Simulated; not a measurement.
# SnTe (Fm-3m): energy less the reference against volume, fitted and tested on a withheld row

The database entry behind the starting cell differs from later determinations by our own check (about 0.3 % short), so it need not match the best structure at ambient conditions.

System: SnTe (Fm-3m), 1 Sn and 1 Te in the cell. From the study “SnTe (Fm-3m): zone-centre modes under pressure”.

Method: DFT LDA, scalar-relativistic, plane waves, PAW; PAW set soft_1. Settings shared by all rows: cutoff 420 eV, Gaussian occupations, smearing width 0.01 eV. At volume ratio 1.06 the gap on the mesh is under 0.05 eV, where mesh and smearing no longer suit, so this member is left out. Spin-orbit coupling is left out, which can matter for the heavy elements here. The PAW files were made for PBE; the program adapts parts of them to the functional of the run, but their partial waves stay those of PBE, an approximation that was not tested in this session. Only the zone centre was solved, so an instability at another wavevector cannot show here.

Each row is one cell with its response, relaxed at fixed volume as far as symmetry leaves anything free; energies are extrapolated to zero smearing, and E0 is that at rest; imaginary frequencies occur in the series; members with a gap under 0.05 eV are left out; shape and atoms are relaxed in each cell where symmetry leaves them free.

Results; the value marked ? is withheld:

```csv
volume (Å³/atom),energy less the reference (meV/atom)
27.278,57.99
27.884,35.66
28.49,19.29
29.096,8.25
29.702,?
30.005,0.49
30.308,0.00
30.915,1.85
31.521,7.13
```

Choose a law, fit it, and give the withheld energy less the reference (volume = 29.702 Å³/atom).

**Law.** Energy against volume follows the Birch–Murnaghan form, which is a polynomial in the Eulerian strain: third order, a cubic in t = (V/29.702)^(−2/3) − 1. In symbols, E = c0 + c1 t + c2 t² + c3 t³, with energy less the reference in meV/atom.

**Fit.** Least squares on 8 rows gives c0 = 1.9888, c1 = 297.588, c2 = 11169.8 and c3 = 2669.22.

```csv
volume (Å³/atom),t,computed,fit,computed − fit
27.278,0.058397,57.99,57.991,-0.001
27.884,0.043007,35.66,35.659,0.001
28.49,0.028163,19.29,19.289,0.001
29.096,0.013837,8.25,8.252,-0.002
30.005,-0.0067436,0.49,0.489,0.001
30.308,-0.013375,0.00,0.000,0.000
30.915,-0.026332,1.85,1.849,0.001
31.521,-0.038852,7.13,7.131,-0.001
```

The slope vanishes at t = -0.01339, so the minimum lies at V = 29.702 × (1 + t)^(−3/2) = 30.31 Å³/atom. There B = V d²E/dV² = (4/9)(1 + t)² (d²E/dt²) / V = 50.6 GPa.

**Prediction.** At volume = 29.702 Å³/atom, t = 0, so the law predicts 1.989 meV/atom. The computed value is 1.99 meV/atom, within one unit of its last digit of the prediction. The row lies between fitted rows, so this is an interpolation. The miss is of the size of the rounding of the printed values.

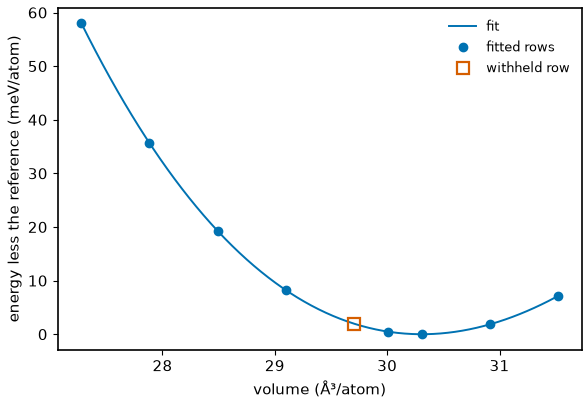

The rows, the fitted law and the withheld row.

Wall times in the study that this comes from, which may hold more runs than are used here (LDA, SnTe, 2 atoms, cutoff 420 eV), all on 4 threads of Arm Neoverse N1, shared host:

| run | k-mesh | runs | wall time |
| --- | --- | --- | --- |
| cell relaxation | 10×10×10 | 1 | 6.3 s |
| cell relaxation | 12×12×12 | 1 | 9.3 s |
| DFPT phonons | 12×12×12 | 9 | 19 to 23 s each |
| SCF | 12×12×12 | 8 | 1.8 to 2.1 s each |

[Logs are printed without paths, hosts, clocks, repeated set-up lines and the standing remarks that a program may print on its own settings, such as how far it seeks lower states.]

[Hosts, paths, dates, database ids (printed as entryN), source tags and the programs' standing remarks are cut or masked in the printed files.]
